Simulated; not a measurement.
# The valence band of IrO2 as photoemission sees it, part 2 of 4

Aim: the valence spectrum of IrO2 from He I to hard X-rays, and which orbitals make each feature.

From the literature, measured:
- Spin–orbit splitting, Ir 4f core level splitting (4f5/2 - 4f7/2), approximate: 3 eV (XPS, monochromatic Al K-alpha; sintered polycrystalline pellet, fractured in vacuum; core-level 4f splitting from peak positions, not a valence band splitting). “Anomalies in the electronic structure of a 5d transition metal oxide, IrO2”, 2021, arxiv:2109.12330.
- Band energy, d-band center of the valence band photoemission spectrum relative to the Fermi level: -2.78 eV (valence band photoemission, background-corrected; rutile Ir oxide reference; Centroid computed from the measured valence band spectrum; occupied states only, includes O 2p contribution, depends on background and integration range). “Sub-10-nm-sized Au@AuxIr1−x metal-core/alloy-shell nanoparticles as highly durable catalysts for acidic water splitting”, 2024, pmc:10914371.

DFT, PBE, plane-wave PAW, default files, scalar-relativistic (the session's first sound run).

So far: The structure; Self-consistent run, DOS and bands.

## Step 2: Self-consistent run, DOS and bands (continued)

Share of each shell in the spectrum's area (%), by photon energy:

```csv
shell,21.2 eV,40.8 eV,1486.7 eV,2984.3 eV,5414.7 eV
Ir 6s,0.0,0.0,0.9,1.4,2.4
Ir 5d,45.7,48.7,76.6,83.7,84.8
O 2s,0.0,5.1,20.2,14.0,12.2
O 2p,54.2,46.2,2.2,0.7,0.3
```

At this lattice the functional leaves a pressure of 5.0 GPa, which widens the bands against the functional's own equilibrium. The starting moments died away, so the state found is non-magnetic. At the Fermi level the DOS is 3.03 states/eV a cell, and on the broadened curves Ir 5d holds 56 % of the total there.

## Step 3: With spin–orbit coupling

This step: DFT, PBE, plane-wave PAW, default files, with spin-orbit coupling.

Spin–orbit coupling splits and shifts levels of heavy atoms, so the bands are solved again with spinors.

File input.yaml:

```yaml
crystal:
  lattice:
    - [4.5051, 0.0, 0.0]
    - [0.0, 4.5051, 0.0]
    - [0.0, 0.0, 3.1586]
  atoms:
    - { symbol: Ir, position: [0.5, 0.5, 0.5], spin: 0.6, spin_axis: [0, 0, 1] }
    - { symbol: Ir, position: [0.0, 0.0, 0.0], spin: 0.6, spin_axis: [0, 0, -1] }
    - { symbol: O, position: [0.8077, 0.1923, 0.5] }
    - { symbol: O, position: [0.6923, 0.6923, 0.0] }
    - { symbol: O, position: [0.1923, 0.8077, 0.5] }
    - { symbol: O, position: [0.3077, 0.3077, 0.0] }
magnetization:
  noncollinear: true
  spin_orbit: true
kpoints:
  mp_grid: { grid: [6, 6, 8] }
  band_path:
    path:
      - [[0.0, 0.0, 0.0], [0.0, 0.5, 0.0], [0.5, 0.5, 0.0], [0.0, 0.0, 0.0], [0.0, 0.0, 0.5], [0.0, 0.5, 0.5], [0.5, 0.5, 0.5], [0.0, 0.0, 0.5]]
      - [[0.0, 0.5, 0.0], [0.0, 0.5, 0.5]]
      - [[0.5, 0.5, 0.0], [0.5, 0.5, 0.5]]
    npoints: 10
scf:
  occupations: { method: fermi_dirac, width: 0.02 }
  n_extra_bands: 32
hamiltonian:
  xc: pbe
  pseudopotentials: { kind: paw_fr }
output:
  forces: true
  stress: true
  dos:
    projected: true
    de: 0.05
    e_range: [-30, 12]
    nscf_kmesh: { grid: [10, 10, 14] }
    method: { smearing: { sigma: 0.08, scheme: gaussian } }
  fatbands: true
```

Run with:

```sh
dft run input.yaml --threads 2 --pin off --max-ram 4096MiB --backend cpu --events-out ev --progress --plain --runs-dir out
```

Numbers of over 12 decimals in the logs are rounded to 6 here.

Log:

```text
Warning: output.stress: scf.convergence.dr2_threshold = 1e-7 eV (the SCF's general default) is looser than the 6e-10 eV advised for a printed stress (1e-10 eV for each atom of the cell: 6). What an SCF threshold leaves in a stress goes as its square root, and in the free energy as the threshold itself, and one threshold admits the most on a small cell: [figures from the program's tests cut] Set scf.convergence.dr2_threshold to 6e-10 eV or tighter. The threshold is an SCF's pass mark: one that does not reach it within its budget of iterations ends unconverged, or closes short of it on a stop that the run arms, and scf.convergence.dr2_threshold's page says what that costs each kind of run
[...]
Crystal: 6 atoms, lattice volume = 64.107 Å³
Basis set: ecut = 420 eV, 1243 PW (Γ), exchange–correlation on 64×64×48 points (8 copies of the dense FFT grid, shifted against one another)
Bands: 90, of which v1, the nominal top of the filled ones, is band 58 counted from 1 (57 counted from 0)
Symmetry: 8 space group operations + 8 with time reversal
[...]
k-points: 50 of 288 (time reversal used)
Projection manifold: j_resolved (fully-relativistic pseudo-atomic orbitals)
[...]
Starting moments: Σ|m| = 1.2 μB on 2 of 6 sites
[...]
SCF iter   1: F=—  HF=-26199.343886 eV  |F-HF|=—  |Δ(HF+E_count)|=         —  Δρ=9.10e-2  dr2=1.86e0  dr2_m=2.22e-1  ethr=3.10e-3  |M|=4.06e-18 ∫|m|=3.41e-1 μB  |m|>n=0.0e0 m-floor=0.0e0 τ_xc=0.0e0 mc-row=0.0e0  β_m=0.30  ⟨swp⟩=5.9  Hψ=19710  notcnv=0  defer=508
[...]
spin=Noncollinear: Kerker preconditioning applied to the charge; magnetization (m_x, m_y, m_z) channels mix plain (no charge-response kernel on spin).
SCF iter   2: F=—  HF=-26199.211638 eV  |F-HF|=—  |Δ(HF+E_count)|=   1.32e-1  Δρ=6.55e-2  dr2=9.15e-1  dr2_m=1.22e-1  ethr=3.10e-3  |M|=3.13e-17 ∫|m|=2.91e-1 μB  |m|>n=0.0e0 m-floor=0.0e0 τ_xc=4.9e-4 mc-row=0.0e0  β_m=0.30  ⟨swp⟩=2.0  Hψ=5533  notcnv=0  defer=680
[...]
SCF iter   7: F=—  HF=-26199.177032 eV  |F-HF|=—  |Δ(HF+E_count)|=   2.77e-3  Δρ=7.55e-3  dr2=1.46e-4  dr2_m=8.37e-3  ethr=2.54e-6  |M|=4.92e-18 ∫|m|=1.25e-1 μB  |m|>n=0.0e0 m-floor=0.0e0 τ_xc=3.3e-4 mc-row=0.0e0  β_m=0.30  ⟨swp⟩=2.1  Hψ=5065  notcnv=0  defer=1152
[...]
spin-set hold released at iteration 7 (site moments contracting): the magnetisation degrees of freedom join the quasi-Newton model from the next iteration; the mixer history was flushed
SCF iter   8: F=—  HF=-26199.178388 eV  |F-HF|=—  |Δ(HF+E_count)|=   1.36e-3  Δρ=5.94e-3  dr2=1.07e-4  dr2_m=5.19e-3  ethr=2.51e-7  |M|=7.24e-18 ∫|m|=1.06e-1 μB  |m|>n=0.0e0 m-floor=0.0e0 τ_xc=2.5e-4 mc-row=0.0e0  β_m=0.60  ⟨swp⟩=2.4  Hψ=4864  notcnv=0  defer=1152
[...]
SCF iter  15: F=-26199.181173 eV  HF=-26199.181173 eV  |F-HF|=7.28e-12  |Δ(HF+E_count)|=   1.06e-9  Δρ=2.94e-7  dr2=5.74e-11  dr2_m=9.84e-12  ethr=4.02e-12  |M|=2.03e-22 ∫|m|=7.35e-6 μB  |m|>n=0.0e0 m-floor=0.0e0 τ_xc=1.2e-13 mc-row=0.0e0  ⟨swp⟩=2.6  Hψ=7681  notcnv=0
[...]
SCF 1 converged in 15 iterations: F = -26199.181173 eV  dr2 = 5.74e-11
[...]
NSCF: frozen V_eff on 93 k-points
[...]
SCF converged after 15 iterations
Magnetization: |M| = 0.0000 μB,  M = (-0.0000, +0.0000, +0.0000) μB
Absolute magnetization: 0.0000 μB (∫|m|, with the PAW one-centre terms)
  site 0: m = (+0.0000, -0.0000, -0.0000) μB, |m| = 0.0000 μB  (R = 0.81 Å)
  site 1: m = (-0.0000, +0.0000, +0.0000) μB, |m| = 0.0000 μB  (R = 0.81 Å)
  site 2: m = (+0.0000, -0.0000, +0.0000) μB, |m| = 0.0000 μB  (R = 0.81 Å)
  site 3: m = (+0.0000, +0.0000, -0.0000) μB, |m| = 0.0000 μB  (R = 0.81 Å)
  site 4: m = (-0.0000, +0.0000, +0.0000) μB, |m| = 0.0000 μB  (R = 0.81 Å)
  site 5: m = (-0.0000, -0.0000, -0.0000) μB, |m| = 0.0000 μB  (R = 0.81 Å)
Free energy (F): -26199.181173 eV
[...]
Internal energy: -26199.176365 eV  (E = F + TS)
E sigma→0 (E₀):  -26199.178769 eV
Entropy (-TS):   -0.004808 eV (-0.801 meV/atom)
Fermi energy:    14.504667 eV
[...]
--- Forces (eV/Å), atoms counted from 1 ---
  atom   1  Ir    -0.00000000     0.00000000     0.00000000
  atom   2  Ir    -0.00000000    -0.00000000     0.00000000
  atom   3  O      0.02886487    -0.02886487     0.00000000
  atom   4  O     -0.02886487    -0.02886487     0.00000000
  atom   5  O     -0.02886487     0.02886487     0.00000000
  atom   6  O      0.02886487     0.02886487     0.00000000
  max |Σ_I F_I| component: 2.78e-17 eV/Å
--- Stress (GPa, compression-positive) ---
        6.006439       0.000000       0.000000
        0.000000       6.006439       0.000000
        0.000000       0.000000       7.360779
  P = ⅓ Tr σ = 6.4579 GPa (64.579 kbar)
--- Band table (eV; the first three rows and the last of 50) ---
  k-point 0: bands = [... 54 lower, 12.2551, 12.2551, 12.6257, 12.6257, 15.4109, 15.4109, 15.7942, 15.7942, ... 28 higher]
  k-point 1: bands = [... 54 lower, 12.9570, 12.9570, 13.0367, 13.0367, 15.6399, 15.6399, 15.7450, 15.7450, ... 28 higher]
  k-point 2: bands = [... 54 lower, 13.8088, 13.8088, 13.8209, 13.8209, 15.2150, 15.2150, 16.4293, 16.4293, ... 28 higher]
  k-point 49: bands = [... 54 lower, 13.2238, 13.2238, 14.0700, 14.0700, 14.0700, 14.0700, 16.8620, 16.8620, ... 28 higher]
```

The job ended after 4.9 min (2 threads of Arm Neoverse V2, shared host; peak memory 1.1 GiB).

Numbers from this step:

| Property | Result |
| --- | --- |
| free energy | -26199.1812 eV |
| energy at zero smearing | -26199.1788 eV |
| smearing term TS | 0.004808 eV |
| Fermi energy | 14.50 eV |
| pressure | 6.458 GPa |
| share of occupied states in no projected shell | 0.0054 of the occupied states in the window |
| DOS at the Fermi level | 2.712 states/eV/cell |

Electronic bands along the path, in eV, zero at the Fermi level; # counts the bands kept:

```csv
point,#29,#30,#31,#32,#33,#34,#35,#36
Γ,-2.35,-2.35,-2.27,-2.27,-1.90,-1.90,0.89,0.89
X,-1.37,-1.37,-1.37,-1.37,-0.25,-0.25,-0.25,-0.25
M,-2.20,-2.20,-2.20,-2.20,0.20,0.20,0.20,0.20
Γ,-2.35,-2.35,-2.27,-2.27,-1.90,-1.90,0.89,0.89
Z,-0.80,-0.80,-0.80,-0.80,0.26,0.26,0.26,0.26
R,-2.00,-2.00,-1.68,-1.68,0.31,0.31,0.67,0.67
A,-1.30,-1.30,-1.30,-1.30,-0.45,-0.45,-0.45,-0.45
Z,-0.80,-0.80,-0.80,-0.80,0.26,0.26,0.26,0.26
jump to X,-1.37,-1.37,-1.37,-1.37,-0.25,-0.25,-0.25,-0.25
R,-2.00,-2.00,-1.68,-1.68,0.31,0.31,0.67,0.67
jump to M,-2.20,-2.20,-2.20,-2.20,0.20,0.20,0.20,0.20
A,-1.30,-1.30,-1.30,-1.30,-0.45,-0.45,-0.45,-0.45
```

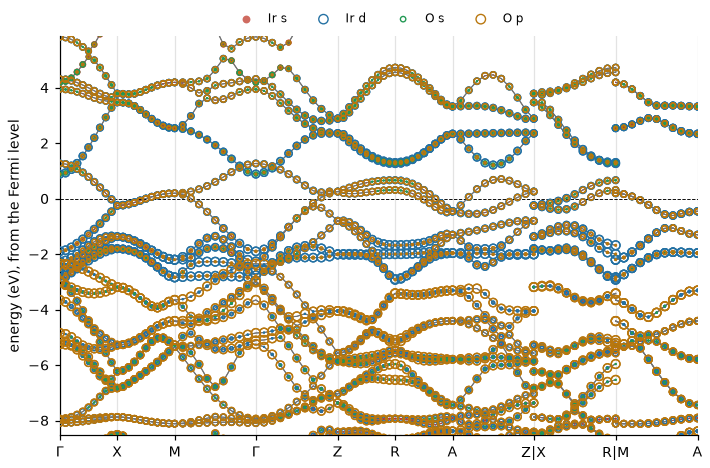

Electronic bands along the path; dots are coloured as in the legend, and their area grows with the weight.

The DOS has structure finer than the step of the table below, so its rows give means over 2.5 eV, whole bins alone (the curve runs from -22.9 to 11.9 eV). Peaks (eV: height): total -19.98: 6.43, -19.38: 9.65, -7.97: 11.2, -1.88: 8.38; O 2p -8.47: 3.16, -7.97: 6.66, -7.08: 2.41, -5.67: 4.35; Ir 5d -7.97: 4.22, -1.88: 6.51, -0.38: 1.86, 3.42: 1.80; Ir 6s 8.53: 0.674, 9.22: 0.773, 10.62: 0.840, 11.03: 0.644; Ir 6p* 8.93: 1.37, 9.32: 1.99, 9.93: 1.51, 11.03: 1.85.

* holds the states left over by the projection beside any projected weight of its own. The DOS by E, zero at the Fermi level; means over each step; values in states/eV/cell:

```csv
E (eV),total,O 2p,Ir 5d,Ir 6s,Ir 6p*,O 2s
-20.0,3.20,0.0172,0.257,0.195,0.0188,2.70
-17.5,2.4e-4,0,0,0,2.6e-6,2.3e-4
-15.0,0,0,0,0,0,0
-12.5,0,0,0,0,0,0
-10.0,0.643,0.387,0.212,0.0346,0.00305,0.00678
-7.5,3.98,2.52,1.27,0.117,0.0316,0.0445
-5.0,4.12,3.02,0.964,0.0329,0.0545,0.0438
-2.5,3.60,1.35,2.16,0.0364,0.0282,0.0194
0.0,2.09,0.802,1.24,0.0125,0.0261,0.0130
2.5,2.15,0.610,1.26,0.0334,0.0502,0.196
5.0,1.14,0.455,0.531,0.0818,0.0230,0.0483
7.5,0.786,0.102,0.0263,0.369,0.232,0.0565
10.0,2.15,0.157,0.0223,0.547,1.39,0.0333
```

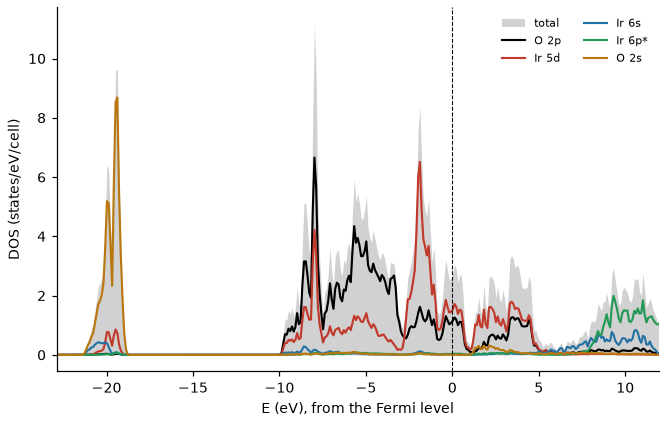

DOS against E.

The two runs compared:

```csv
quantity,this run,base run,difference
DOS at the Fermi level (states/eV/cell),2.712,3.032,-0.320
```

The starting moments have collapsed: the run ends non-magnetic.

(Part 2 of 4 ends here.)

[Logs are printed without paths, hosts, clocks, repeated set-up lines and the standing remarks that a program may print on its own settings, such as how far it seeks lower states.]

[Hosts, paths, dates, database ids (printed as entryN), source tags and the programs' standing remarks are cut or masked in the printed files.]

[Maps of the electrostatic potential energy from the program leave out the sawtooth potential of an applied field or a dipole correction, so their vacuum need not be flat; work functions include it.]

[Peak lists hold at most the 14 tallest peaks of each spectrum; further lines can be left out.]
